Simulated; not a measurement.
**BBrF₂: single points with varied inputs**

Aim: run BBrF₂ under a spread of inputs, and see what each costs and gives.

Computed with an electronic-structure code, Gaussian basis. Level: the settings change from run to run.

### Step 1. The molecule

The geometry comes from an earlier relaxation with PBE0-D4 in a triple-zeta def2 set; it is a stationary point.

4 atoms, charge 0, spin multiplicity 1.

Atoms are counted from 1 here; the program's logs count them from 0.

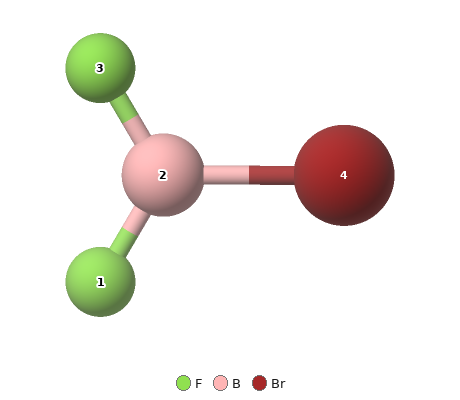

The geometry (fluorine green, boron pink, bromine red); atoms are numbered from 1 in the order of the file.

Coordinates:

```
F    -0.20087   -1.38147   -0.11752
B    -0.11416   -0.07850   -0.02752
F    -1.19966    0.64372   -0.14343
Br    1.57010    0.75594    0.26826
```

### Step 2. r2SCAN/def2-TZVPP

File in.yaml:

```yaml
crystal:
  periodic: [false, false, false]
  atoms:
    - {symbol: F, position_ang: [-0.200871, -1.381466, -0.117516]}
    - {symbol: B, position_ang: [-0.114164, -0.078498, -0.027516]}
    - {symbol: F, position_ang: [-1.199664, 0.643720, -0.143426]}
    - {symbol: Br, position_ang: [1.570099, 0.755944, 0.268257]}
basis:
  gaussian: {orbitals: def2-TZVPP}
hamiltonian: {xc: {name: r2SCAN}}
```

The run is started by

```
dft run in.yaml --threads 4 --pin off --events-out ev --progress --plain --max-ram 10444MiB
```

The program printed:

```text
Functional definition: r2SCAN
  name "r2SCAN"
  cite "Furness, Kaplan, Ning, Perdew & Sun, J. Phys. Chem. Lett. 11, 8208 (2020) doi:10.1021/acs.jpclett.0c02405"
  cite "Furness, Kaplan, Ning, Perdew & Sun, J. Phys. Chem. Lett. 11, 9248 (2020) doi:10.1021/acs.jpclett.0c03077"
  parent r2scan
  parameter k0 = 0.174
  parameter k1 = 0.065
  parameter a1 = 4.9479
  exchange = r2scan_x(k0 = k0, k1 = k1, a1 = a1)
  correlation = r2scan_c
857 factors; their error is unknown
mean field evaluation 1: about -76158.1254 eV, gradient 4.1e1 eV
mean field evaluation 2: about -76154.2246 eV, gradient 6.7e1 eV
mean field evaluation 4: about -76160.2771 eV, gradient 1.4e0 eV
mean field evaluation 8: about -76160.2553 eV, gradient 1.6e-1 eV
mean field evaluation 16: about -76160.2553 eV, gradient 1.4e-5 eV
mean field -76160.25533662 eV, -2798.8377603455 hartree, gradient 1.4e-5 eV, S^2 0.000000; 0 other end points of the search recorded, 0 dependent functions left out
reference -76160.25534586 eV, -2798.8377606850 hartree; 29, 29 occupied and 112, 112 virtual orbitals, 857 factors
Total energy: -76160.25534586 eV, -2798.8377606850 hartree
```

It took 1.5 s on 4 threads of Arm Neoverse V2, shared host; peak memory 0.27 GiB.

### Step 3. SPW92/def2-SVPD

Options: coordinates scaled by 0.92.

File in.yaml:

```yaml
crystal:
  periodic: [false, false, false]
  atoms:
    - {symbol: F, position_ang: [-0.184802, -1.270949, -0.108114]}
    - {symbol: B, position_ang: [-0.105031, -0.072218, -0.025315]}
    - {symbol: F, position_ang: [-1.103691, 0.592222, -0.131952]}
    - {symbol: Br, position_ang: [1.444491, 0.695469, 0.246796]}
basis:
  gaussian: {orbitals: def2-SVPD}
hamiltonian: {xc: {name: SPW92}}
output: {forces: true}
```

Same command.

The program printed:

```text
Functional definition: SPW92
  name "SPW92"
  cite "Dirac, Proc. Camb. Phil. Soc. 26, 376 (1930) doi:10.1017/S0305004100016108"
  cite "Slater, Phys. Rev. 81, 385 (1951) doi:10.1103/PhysRev.81.385"
  cite "Perdew & Wang, Phys. Rev. B 45, 13244 (1992) doi:10.1103/PhysRevB.45.13244"
  exchange = slater_x
  correlation = pw_c
968 factors; their error is unknown
mean field evaluation 1: about -76005.3537 eV, gradient 4.2e1 eV
mean field evaluation 2: about -76000.0247 eV, gradient 7.2e1 eV
mean field evaluation 4: about -76008.0945 eV, gradient 1.8e0 eV
mean field evaluation 8: about -76008.0641 eV, gradient 6.3e-2 eV
mean field -76008.06406953 eV, -2793.2448344390 hartree, gradient 3.5e-5 eV, S^2 0.000000; 0 other end points of the search recorded, 0 dependent functions left out
the calculation of the forces begins
reference -76008.06411523 eV, -2793.2448361186 hartree; 29, 29 occupied and 78, 78 virtual orbitals, 968 factors
Total energy: -76008.06411523 eV, -2793.2448361186 hartree
Atom 0 at    -0.184802    -1.270949    -0.108114 Å, force    -0.484810    -7.961967    -0.543249 eV/Å
Atom 1 at    -0.105031    -0.072218    -0.025315 Å, force     2.787949     1.381244     0.489629 eV/Å
Atom 2 at    -1.103691     0.592222    -0.131952 Å, force    -6.605763     4.449058    -0.702042 eV/Å
Atom 3 at     1.444491     0.695469     0.246796 Å, force     4.302623     2.131665     0.755662 eV/Å
Dipole moment:     0.008695     0.004308     0.001536 e Å
```

Wall time 0.5 s (4 threads of Arm Neoverse V2, shared host); peak memory 0.27 GiB.

Largest force 7.995 eV/Å, dipole 0.05 D.

### Step 4. r2SCAN0/STO-3G

This run has D4 dispersion, high accuracy, the search for lower states set to full.

File in.yaml:

```yaml
crystal:
  periodic: [false, false, false]
  atoms:
    - {symbol: F, position_ang: [-0.200871, -1.381466, -0.117516]}
    - {symbol: B, position_ang: [-0.114164, -0.078498, -0.027516]}
    - {symbol: F, position_ang: [-1.199664, 0.643720, -0.143426]}
    - {symbol: Br, position_ang: [1.570099, 0.755944, 0.268257]}
basis:
  gaussian: {orbitals: STO-3G}
hamiltonian: {xc: {name: r2SCAN0}, dispersion: d4}
accuracy: high
scf: {lower_state_search: full}
output: {forces: true}
```

The command is unchanged.

The program printed:

```text
Functional definition: r2SCAN0
  name "r2SCAN0"
  cite "Bursch, Neugebauer, Ehlert & Grimme, J. Chem. Phys. 156, 134105 (2022) doi:10.1063/5.0086040"
  cite "Furness, Kaplan, Ning, Perdew & Sun, J. Phys. Chem. Lett. 11, 8208 (2020) doi:10.1021/acs.jpclett.0c02405"
  cite "Furness, Kaplan, Ning, Perdew & Sun, J. Phys. Chem. Lett. 11, 9248 (2020) doi:10.1021/acs.jpclett.0c03077"
  parent r2scan
  parameter a = 0.25
  parameter k0 = 0.174
  parameter k1 = 0.065
  parameter a1 = 4.9479
  exchange = (1 - a)*r2scan_x(k0 = k0, k1 = k1, a1 = a1) + a*exact_x
  correlation = r2scan_c
518 factors; integrals over basis functions are off by at most 5.7e-8 eV
mean field evaluation 1: about -75308.5414 eV, gradient 2.0e1 eV
mean field evaluation 2: about -75308.5166 eV, gradient 2.0e1 eV
mean field evaluation 4: about -75309.9871 eV, gradient 8.0e-1 eV
mean field evaluation 8: about -75309.9892 eV, gradient 2.6e-3 eV
mean field evaluation 16: about -75309.9892 eV, gradient 1.2e-8 eV
mean field -75309.98916010 eV, -2767.5910546897 hartree, gradient 7.5e-9 eV, S^2 0.000000; 0 other end points of the search recorded, 0 dependent functions left out
the calculation of the forces begins
reference -75309.98916030 eV, -2767.5910546970 hartree; 29, 29 occupied and 4, 4 virtual orbitals, 518 factors
Total energy: -75310.00791817 eV, -2767.5917440359 hartree
Atom 0 at    -0.200871    -1.381466    -0.117516 Å, force    -0.051853    -0.315799    -0.026227 eV/Å
Atom 1 at    -0.114164    -0.078498    -0.027516 Å, force     0.422518     0.209326     0.073953 eV/Å
Atom 2 at    -1.199664     0.643720    -0.143426 Å, force    -0.281820     0.150489    -0.032192 eV/Å
Atom 3 at     1.570099     0.755944     0.268257 Å, force    -0.088845    -0.044016    -0.015534 eV/Å
Dipole moment:    -0.216289    -0.107156    -0.037973 e Å
```

Wall time 1.5 s (4 threads of Arm Neoverse V2, shared host); peak memory 0.27 GiB.

Largest force 0.477 eV/Å, dipole 1.17 D.

### Step 5. BLYP/def2-TZVP

Set apart from the defaults: multiplicity 3, restricted open-shell orbitals, atoms shaken by 0.03 Å, D3(BJ) dispersion.

File in.yaml:

```yaml
crystal:
  periodic: [false, false, false]
  atoms:
    - {symbol: F, position_ang: [-0.201610, -1.430322, -0.120042]}
    - {symbol: B, position_ang: [-0.134303, -0.076137, 0.016700]}
    - {symbol: F, position_ang: [-1.175763, 0.625852, -0.181369]}
    - {symbol: Br, position_ang: [1.539840, 0.756167, 0.267985]}
basis:
  gaussian: {orbitals: def2-TZVP}
magnetization: {spin_polarized: false, initial_magnetization: 2}
hamiltonian: {xc: {name: BLYP}, dispersion: d3bj}
output: {forces: true}
```

The command is unchanged.

The program printed:

```text
Functional definition: BLYP
  name "BLYP"
  cite "Becke, Phys. Rev. A 38, 3098 (1988) doi:10.1103/PhysRevA.38.3098"
  cite "Lee, Yang & Parr, Phys. Rev. B 37, 785 (1988) doi:10.1103/PhysRevB.37.785"
  parameter beta = 0.0042
  parameter a = 0.04918
  parameter b = 0.132
  parameter c = 0.2533
  parameter d = 0.349
  exchange = b88_x(beta = beta)
  correlation = lyp_c(a = a, b = b, c = c, d = d)
857 factors; their error is unknown
mean field evaluation 1: about -76149.9720 eV, gradient 5.8e1 eV
mean field evaluation 2: about -76099.1645 eV, gradient 1.6e2 eV
mean field evaluation 4: about -76155.0286 eV, gradient 2.4e1 eV
mean field evaluation 8: about -76156.2666 eV, gradient 7.0e0 eV
mean field evaluation 16: about -76156.4079 eV, gradient 4.1e-1 eV
mean field evaluation 32: about -76156.4074 eV, gradient 8.6e-5 eV
mean field evaluation 64: about -76154.6510 eV, gradient 1.0e1 eV
mean field evaluation 96: about -76147.6528 eV, gradient 2.7e1 eV
mean field -76156.40736618 eV, -2798.6963500400 hartree, gradient 1.0e-6 eV, S^2 2.000000; 10 other end points of the search recorded, 0 dependent functions left out
the calculation of the forces begins
reference -76156.40765985 eV, -2798.6963608322 hartree; 30, 28 occupied and 111, 113 virtual orbitals, 857 factors
Total energy: -76156.54024856 eV, -2798.7012333777 hartree
Atom 0 at    -0.201610    -1.430322    -0.120042 Å, force     0.569178    -1.461988    -0.986112 eV/Å
Atom 1 at    -0.134303    -0.076137     0.016700 Å, force     1.222281    -2.825998     3.124307 eV/Å
Atom 2 at    -1.175763     0.625852    -0.181369 Å, force    -4.086540     3.316529    -1.775509 eV/Å
Atom 3 at     1.539840     0.756167     0.267985 Å, force     2.295082     0.971457    -0.362686 eV/Å
Dipole moment:     0.572137     0.330810    -0.056283 e Å
```

Wall time 7 s (4 threads of Arm Neoverse V2, shared host); peak memory 0.3 GiB.

Largest force 5.554 eV/Å, dipole 3.19 D.

### Step 6. SPW92/def2-mTZVP

Options: coordinates scaled by 0.96, a grid of angular degree 11, a point charge of -1.00 e beside it, high accuracy.

File in.yaml:

```yaml
crystal:
  periodic: [false, false, false]
  atoms:
    - {symbol: F, position_ang: [-0.192836, -1.326208, -0.112815]}
    - {symbol: B, position_ang: [-0.109597, -0.075358, -0.026416]}
    - {symbol: F, position_ang: [-1.151677, 0.617971, -0.137689]}
    - {symbol: Br, position_ang: [1.507295, 0.725706, 0.257526]}
basis:
  gaussian: {orbitals: def2-mTZVP, final_grid: {core_spheres: 5, valence_spheres: 4, degree: 11}, point_charges: [{charge: -1.00, position_ang: [4.009, 0.552, -0.515]}]}
hamiltonian: {xc: {name: SPW92}}
accuracy: high
```

Same command.

The program printed:

```text
Functional definition: SPW92
  name "SPW92"
  cite "Dirac, Proc. Camb. Phil. Soc. 26, 376 (1930) doi:10.1017/S0305004100016108"
  cite "Slater, Phys. Rev. 81, 385 (1951) doi:10.1103/PhysRev.81.385"
  cite "Perdew & Wang, Phys. Rev. B 45, 13244 (1992) doi:10.1103/PhysRevB.45.13244"
  exchange = slater_x
  correlation = pw_c
1692 factors; integrals over basis functions are off by at most 1.5e-8 eV
mean field evaluation 1: about -76020.2060 eV, gradient 5.2e1 eV
mean field evaluation 2: about -76009.8600 eV, gradient 9.6e1 eV
mean field evaluation 4: about -76024.6406 eV, gradient 5.0e0 eV
mean field evaluation 8: about -76024.6952 eV, gradient 9.4e-2 eV
mean field evaluation 16: about -76024.6952 eV, gradient 1.5e-5 eV
mean field -76024.69517078 eV, -2793.8560161370 hartree, gradient 8.8e-8 eV, S^2 0.000000; 0 other end points of the search recorded, 0 dependent functions left out
reference -76024.69517299 eV, -2793.8560162181 hartree; 29, 29 occupied and 64, 64 virtual orbitals, 1692 factors
Total energy: -76024.69517299 eV, -2793.8560162181 hartree
```

Wall time 0.65 s (4 threads of Arm Neoverse V2, shared host); peak memory 0.27 GiB.

(Continued in part 2 of 2.)
